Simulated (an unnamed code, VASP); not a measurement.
## Li2O in two plane-wave programs

One calculation is typed for both programs; each brings its own data sets and cutoff. How far apart do they land?

Method: plane waves, with VASP 6.6.1 beside it; single point at PBEsol, in the unnamed code.

**1. The structure**

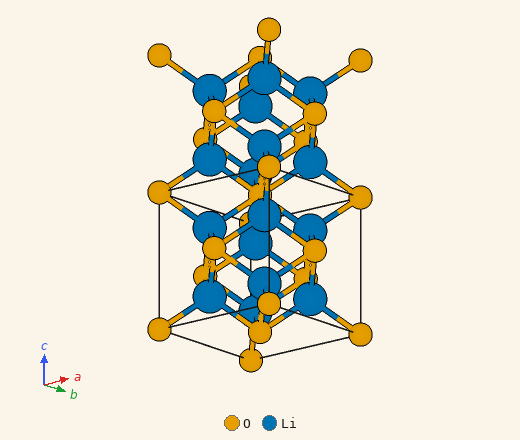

The starting structure, seen from a free direction (oxygen orange, lithium blue). 1×1×2 cells are drawn. This picture shows the conventional cell, with its axes. Some periodic images of atoms are drawn too.

Coordinates:

```
O Li
1.0
     0.00000    2.30500    2.30500
     2.30500    0.00000    2.30500
     2.30500    2.30500    0.00000
O Li
1 2
Direct
  0.00000 0.00000 0.00000
  0.75000 0.75000 0.75000
  0.25000 0.25000 0.25000
```

**2. VASP: single point, PBEsol**

A single point gives forces, pressure and levels at one fixed geometry, so differences don't come from the geometry; what else differs is listed under the comparison.

Lines of VASP's logs that name or quote its potential files are left out.

Contents of INCAR:

```
SYSTEM = Li2O
PREC = Accurate
ENCUT = 650
EDIFF = 1E-05
NELM = 100
ISMEAR = 0
SIGMA = 0.05
LREAL = .FALSE.
ALGO = Normal
GGA = PS
NBANDS = 12
LORBIT = 11
LWAVE = .FALSE.
LCHARG = .FALSE.
KPAR = 4
```

Contents of POSCAR:

```
Li2O
1.0
    0.0000000000      2.3050000000      2.3050000000
    2.3050000000      0.0000000000      2.3050000000
    2.3050000000      2.3050000000      0.0000000000
O Li
1 2
Direct
    0.0000000000      0.0000000000      0.0000000000
    0.7500000000      0.7500000000      0.7500000000
    0.2500000000      0.2500000000      0.2500000000
```

Contents of KPOINTS:

```
Automatic mesh
0
Gamma
8 8 8
0 0 0
```

Potentials, in the order of the species: O and Li_sv (PBE family, release 64).

Started as:

```bash
> mpirun -np 4 vasp_std
```

Numbers of over 12 decimals in the logs are rounded to 6 here.

Log:

```text
[banner, memory and clock lines left out]
running    4 mpi-ranks, on    1 nodes
 distrk:  each k-point on    1 cores,    4 groups
 distr:  one band on    1 cores,    1 groups

 POSCAR found type information on POSCAR O Li
 POSCAR found :  2 types and       3 ions
|                                                                             |
|               ----> ADVICE to this user running VASP <----                  |
|                                                                             |
|     You enforced a specific xc type in the INCAR file but a different       |
|     [... a line on the potential file left out ...]
|     I HOPE YOU KNOW WHAT YOU ARE DOING!                                     |
|                                                                             |

 LDA part: xc-table for (Slater+PW92), standard interpolation
 POSCAR, INCAR and KPOINTS ok, starting setup
 FFT: planning ... GRIDC
 FFT: planning ... GRID_SOFT
 FFT: planning ... GRID
 WAVECAR not read
 entering main loop
       N       E                     dE             d eps       ncg     rms          rms(c)
DAV:   1     0.533546499566E+02    0.53355E+02   -0.67500E+03   696   0.126E+03
DAV:   2    -0.108125229709E+02   -0.64167E+02   -0.61224E+02   816   0.258E+02
DAV:   3    -0.163173770843E+02   -0.55049E+01   -0.54608E+01  1312   0.573E+01
DAV:   4    -0.163664946765E+02   -0.49118E-01   -0.49111E-01   808   0.643E+00
DAV:   5    -0.163668515994E+02   -0.35692E-03   -0.35692E-03   972   0.439E-01    0.700E+00
DAV:   6    -0.148108520273E+02    0.15560E+01   -0.77797E+00   712   0.155E+01    0.282E+00
DAV:   7    -0.147660427786E+02    0.44809E-01   -0.19442E-01   804   0.329E+00    0.146E+00
DAV:   8    -0.147538280150E+02    0.12215E-01   -0.64400E-02   716   0.263E+00    0.368E-01
DAV:   9    -0.147525050933E+02    0.13229E-02   -0.58950E-03   900   0.675E-01    0.110E-01
DAV:  10    -0.147527907379E+02   -0.28564E-03   -0.58379E-04   760   0.210E-01    0.513E-02
DAV:  11    -0.147527657162E+02    0.25022E-04   -0.46930E-05   820   0.813E-02    0.113E-02
DAV:  12    -0.147527657717E+02   -0.55464E-07   -0.43668E-06   516   0.252E-02
   1 F= -.14752766E+02 E0= -.14752766E+02  d E =-.427490E-31
```

From OUTCAR (step 2):

```text
ion  position               nearest neighbor table
   1  0.000  0.000  0.000-   2 2.00   3 2.00   2 2.00   2 2.00   2 2.00   3 2.00   3 2.00   3 2.00

  LATTYP: Found a face centered cubic cell.
 ALAT       =     4.6100000000

 Subroutine GETGRP returns: Found 48 space group operations
 (whereof 48 operations were pure point group operations)

The static configuration has the point symmetry O_h .

 Found     29 irreducible k-points:

   k-points           NKPTS =     29   k-points in BZ     NKDIM =     29   number of bands    NBANDS=     12

   dimension x,y,z NGX =    28 NGY =   28 NGZ =   28
   dimension x,y,z NGXF=    56 NGYF=   56 NGZF=   56

   ENCUT  =  650.0 eV  47.77 Ry    6.91 a.u.   6.78  6.78  6.78*2*pi/ulx,y,z

   NELECT =      12.0000    total number of electrons

 k-points in reciprocal lattice and weights: Automatic mesh
   0.00000000  0.00000000  0.00000000       0.002
   0.12500000  0.00000000  0.00000000       0.016
   0.25000000  0.00000000  0.00000000       0.016
   0.37500000  0.00000000  0.00000000       0.016
   0.50000000  0.00000000  0.00000000       0.008
   0.12500000  0.12500000  0.00000000       0.012
   0.25000000  0.12500000  0.00000000       0.047
   0.37500000  0.12500000  0.00000000       0.047
   0.50000000  0.12500000  0.00000000       0.047
[...]
-0.37500000  0.50000000  0.12500000       0.023
  -0.25000000  0.50000000  0.25000000       0.012

 average (electrostatic) potential at core
       1 -70.9736       2 -60.1101       3 -60.1101

 E-fermi :   1.6556

 k-point     1 :       0.0000    0.0000    0.0000
  band No.  band energies     occupation
    ...
      2     -40.6482      2.00000
      3     -14.1065      2.00000
      4       1.2571      2.00000
      5       1.2571      2.00000
      6       1.2571      2.00000
      7       6.4657      0.00000
      8      13.0937      0.00000
      9      13.0937      0.00000
     10      13.0937      0.00000
     11      20.1503      0.00000
    ...

 k-point     2 :       0.1250    0.0000    0.0000
  band No.  band energies     occupation
    ...
      2     -40.6594      2.00000
      3     -14.0762      2.00000
      4       0.7346      2.00000
      5       1.1838      2.00000
      6       1.1838      2.00000
      7       6.8853      0.00000
      8      13.1206      0.00000
      9      13.3103      0.00000
     10      13.3103      0.00000
     11      18.8112      0.00000
    ...

 k-point     3 :       0.2500    0.0000    0.0000
  band No.  band energies     occupation
    ...
      2     -40.6933      2.00000
      3     -13.9992      2.00000
      4      -0.3277      2.00000
      5       1.0170      2.00000
      6       1.0170      2.00000
      7       7.8840      0.00000
      8      12.9132      0.00000
      9      13.5675      0.00000
     10      13.5676      0.00000
     11      17.9635      0.00000
    ...

  Total       -0.2671424     -0.2671424     -0.2671424      0.0000000     -0.0000000      0.0000000
  in kB      -17.4747347    -17.4747347    -17.4747347      0.0000000     -0.0000000      0.0000000
  external PRESSURE =     -17.4747347 kB  Pullay stress =       0.0000000 kB

  energy-cutoff  :      650.00
  volume of cell :       24.49
      direct lattice vectors                 reciprocal lattice vectors
     0.000000000  2.305000000  2.305000000    -0.216919740  0.216919740  0.216919740
     2.305000000  0.000000000  2.305000000     0.216919740 -0.216919740  0.216919740
     2.305000000  2.305000000  0.000000000     0.216919740  0.216919740 -0.216919740

 POSITION                                       TOTAL-FORCE (eV/Angst)
 -----------------------------------------------------------------------------------
      0.00000      0.00000      0.00000        -0.000000      0.000000      0.000000
      3.45750      3.45750      3.45750         0.000000      0.000000      0.000000
      1.15250      1.15250      1.15250        -0.000000     -0.000000     -0.000000
 -----------------------------------------------------------------------------------
    total drift:                                0.000000      0.000000      0.000000

  FREE ENERGIE OF THE ION-ELECTRON SYSTEM (eV)
  ---------------------------------------------------
  free  energy   TOTEN  =       -14.7527657717 eV

  energy  without entropy=      -14.7527657717  energy(sigma->0) =      -14.75276577

 total charge
# of ion       s       p       d       tot
------------------------------------------
    1        1.526   3.486   0.000   5.012
    2        2.036   0.096   0.000   2.132
    3        2.036   0.096   0.000   2.132
--------------------------------------------------
tot          5.599   3.678   0.000   9.276

[... 3 further parts left out ...]
```

The run ends at a pressure of -1.75 GPa.

**3. The unnamed code: single point, PBEsol**

The unnamed code runs on its default PAW (the set named soft_2) files.

The same cell, functional, mesh and smearing now go to the unnamed code, which takes its cutoff from its data sets.

Contents of input.yaml:

```yaml
crystal:
  lattice:
    - [0.0, 2.305, 2.305]
    - [2.305, 0.0, 2.305]
    - [2.305, 2.305, 0.0]
  atoms:
    - { symbol: O, position: [0.0, 0.0, 0.0] }
    - { symbol: Li, position: [0.75, 0.75, 0.75] }
    - { symbol: Li, position: [0.25, 0.25, 0.25] }
hamiltonian:
  xc: pbesol
  pseudopotentials: { kind: paw }
kpoints:
  mp_grid: { grid: [8, 8, 8] }
scf:
  occupations: { method: gaussian, width: 0.05 }
  n_extra_bands: 4
output:
  forces: true
  stress: true
  eigenvalues: true
```

Started as:

```bash
> dft run input.yaml --threads 2 --pin off --max-ram 4608MiB --backend cpu --events-out ev --progress --plain --runs-dir out
```

Log:

```text
scf.n_extra_bands = 4 over 6 filled bands (N_el = 12.0): the run solves 10 bands
Engine: dft, aarch64-unknown-linux-gnu
Pseudopotentials: kind: paw
Pseudopotential: O, paw, valence charge 6, recommended cutoff 420 eV (normal), O.paw
Pseudopotential: Li, paw, valence charge 3, recommended cutoff 420 eV (normal), Li.paw
Functional definition: PBEsol
  exchange = pbesol_x
  correlation = pbesol_c
Crystal: 3 atoms, lattice volume = 24.493 Å³
Basis set: ecut = 420 eV, 531 PW (Γ), exchange–correlation on 48×48×48 points (8 copies of the dense FFT grid, shifted against one another)
Bands: 10, of which v1, the nominal top of the filled ones, is band 6 counted from 1 (5 counted from 0)
Symmetry: 48 space group operations
Space group: Fm-3m (ITA 225), of the structure as read, at distance tolerance 2.9e-5 Å
k-points: 29 of 512
Non-local potential: O, projectors of the file, l = 0: 2, l = 1: 2, l = 2: 1
Non-local potential: Li, projectors of the file, l = 0: 3, l = 1: 2, l = 2: 1
PAW form: soft (Blöchl's): semilocal exchange-correlation on the pseudo side does not see the compensation charge
PAW frozen core: O, regenerated for the run's functional, and the local potential with it (the file was generated under x = pbe(κ = 0.804, μ = 0.219515), c = pbe(β = 0.066725))
PAW one-centre angular grid: O, 110 points (default); XC on 64 Gauss nodes
PAW one-centre angular grid: Li, 110 points (default); XC on 64 Gauss nodes
Initial density: superposition of atomic densities (neutral atoms: chi_scale 0, normalization atom), corrected by the library's trained network
Initial wavefunctions: pseudopotential atomic-orbital guess
Functional: x = pbesol(κ = 0.804, μ = 0.123457), c = pbesol(β = 0.046)
SCF iter   1: F=—  HF=-969.889432 eV  |F-HF|=—  |Δ(HF+E_count)|=         —  Δρ=1.30e-2  dr2=3.53e-2  ethr=1.77e-3  ⟨swp⟩=4.9  Hψ=1618  notcnv=0
preconditioner: auto → none  [insulator: Δε(μ)=4.659 eV  Ē_g=15.733 eV  σ=0.050 eV  W_gap=1.00  n_scr=8 (ndim 8)  ℏωp=21.2 eV  f_vac=0.000  D(μ)=0.00/eV (n_scr^D=0)  ε∞_Penn≈2.8]
SCF iter   2: F=—  HF=-969.879540 eV  |F-HF|=—  |Δ(HF+E_count)|=   9.89e-3  Δρ=4.16e-3  dr2=4.33e-3  ethr=2.94e-4  ⟨swp⟩=2.0  Hψ=615  notcnv=0
SCF iter   3: F=—  HF=-969.878394 eV  |F-HF|=—  |Δ(HF+E_count)|=   1.15e-3  Δρ=6.04e-4  dr2=3.12e-5  ethr=3.61e-5  ⟨swp⟩=2.4  Hψ=418  notcnv=0
SCF iter   4: F=—  HF=-969.878386 eV  |F-HF|=—  |Δ(HF+E_count)|=   8.12e-6  Δρ=1.83e-4  dr2=6.31e-6  ethr=2.60e-7  ⟨swp⟩=2.2  Hψ=394  notcnv=0
iter 5 did not close the SCF: its close was put off for the readings that it lacked (scf_convergence_deferred on its scf_iter line)
SCF iter   5: F=-969.878385 eV  HF=-969.878385 eV  |F-HF|=1.38e-9  |Δ(HF+E_count)|=   1.63e-6  Δρ=4.29e-6  dr2=3.14e-9  ethr=5.26e-8  ⟨swp⟩=2.1  Hψ=381  notcnv=0
SCF iter   6: F=-969.878385 eV  HF=-969.878385 eV  |F-HF|=3.51e-11  |Δ(HF+E_count)|=   1.49e-9  Δρ=1.10e-6  dr2=1.89e-10  ethr=2.62e-11  ⟨swp⟩=1.4  Hψ=856  notcnv=0
SCF 1 converged in 6 iterations: F = -969.878385 eV  dr2 = 1.89e-10
  greatest PAW one-centre occupation: 1.000 electrons in one spin orbital (limit 2), on the Li atom at site 2 (counted from 0), in its partial waves of l = 0
SCF converged after 6 iterations
Free energy (F): -969.878385 eV
Harris-Foulkes:  -969.878385 eV  (|F-HF|=3.51e-11)
Internal energy: -969.878385 eV  (E = F + TS)
E sigma→0 (E₀):  -969.878385 eV
Fermi energy:    5.275148 eV
--- Per-component energies (eV) ---
  E_band       = -171.804015
  E_kinetic    = 221.876518
  E_local      = -564.696461  (includes V_loc(G=0)·N_el)
  E_nonlocal   = -17.642386
  E_hartree    = 185.720520
  E_xc         = -96.105186
  E_vxc        = -123.743863  (∫ρ·V_xc dr)
  E_paw        = -191.587779  (= ΣΔE_a)
  E_vpaw       = -59.041655  (= ΣTr[D̂ρ^β])
  E_aug_tail   = 0.002612  (compensation charges beyond the density's cutoff)
  E_ewald      = -507.481511
  E_core_change = 0.035288  (= ΣΔE_core)
  E_smearing   = -0.000000  (= −TS)
  E_closure    = 0.000000  (closes the sum)
  Σ components = -969.878385   (vs F -969.878385, Δ=0.00e0)
--- Forces (eV/Å), atoms counted from 1 ---
  atom   1  O     -0.00000000     0.00000000    -0.00000000
  atom   2  Li    -0.00000000     0.00000000    -0.00000000
  atom   3  Li     0.00000000     0.00000000    -0.00000000
  max |Σ_I F_I| component: 1.85e-17 eV/Å
--- Stress (GPa, compression-positive) ---
       -1.570288       0.000000      -0.000000
       -0.000000      -1.570288       0.000000
        0.000000      -0.000000      -1.570288
  P = ⅓ Tr σ = -1.5703 GPa (-15.703 kbar)
--- Band table (eV; the first three rows and the last of 29) ---
  k-point 0: bands = ["-39.4116", "-39.0560", "-12.5029", "2.8527", "2.8527", "2.8527", "8.0534", "14.7136", "14.7136", "14.7136"]
  k-point 1: bands = ["-39.3959", "-39.0675", "-12.4734", "2.3310", "2.7799", "2.7799", "8.4737", "14.7368", "14.9302", "14.9302"]
  k-point 2: bands = ["-39.3520", "-39.1011", "-12.3981", "1.2698", "2.6127", "2.6127", "9.4745", "14.5205", "15.1870", "15.1870"]
  k-point 28: bands = ["-39.2138", "-39.2138", "-12.2242", "0.9809", "1.3427", "1.3427", "9.9197", "13.2178", "16.9271", "16.9271"]
```

Run time: 0.8 s. Hardware: 2 threads of Arm Neoverse N1, shared host; peak memory 0.26 GiB; 1.2 s of CPU time.

The run ends at a pressure of -1.57 GPa.

**4. Side by side**

Known differences besides the PAW data sets themselves: the cutoff is 420 eV in the unnamed code and 650 eV in VASP; the unnamed code makes its cores anew for this functional, VASP keeps those of its PBE data sets; VASP leaves aspherical gradient terms in its spheres out (LASPH is not set), the unnamed code keeps them. Total energies have different zeros and are not compared.

Both answers:

| quantity | unnamed code | VASP | difference |
| --- | --- | --- | --- |
| pressure (GPa) | -1.57 | -1.75 | +0.18 |
| gap on the k mesh (eV) | 4.845 | 4.832 | +0.013 |

The unnamed code's pressure holds a Pulay correction of 0.53 GPa; VASP's holds none.

**5. What came out**

```
difference in gap on the k mesh (single point, PBEsol) : 0.013 eV
```

What this shows: The difference in gap on the k mesh is 0.013 eV (single point, PBEsol), within the 0.08 eV picked in this series as the mark of a large difference. Differences of this kind measure data sets and numerical settings, not the functional's error against experiment.

[Lines on the potential files, build, host, timing and source positions are cut from VASP's logs without a mark.]

[Logs are printed without paths, hosts, clocks, repeated set-up lines and the standing remarks that a program may print on its own settings, such as how far it seeks lower states.]

[Hosts, paths, dates, database ids (printed as entryN), source tags and the programs' standing remarks are cut or masked in the printed files.]
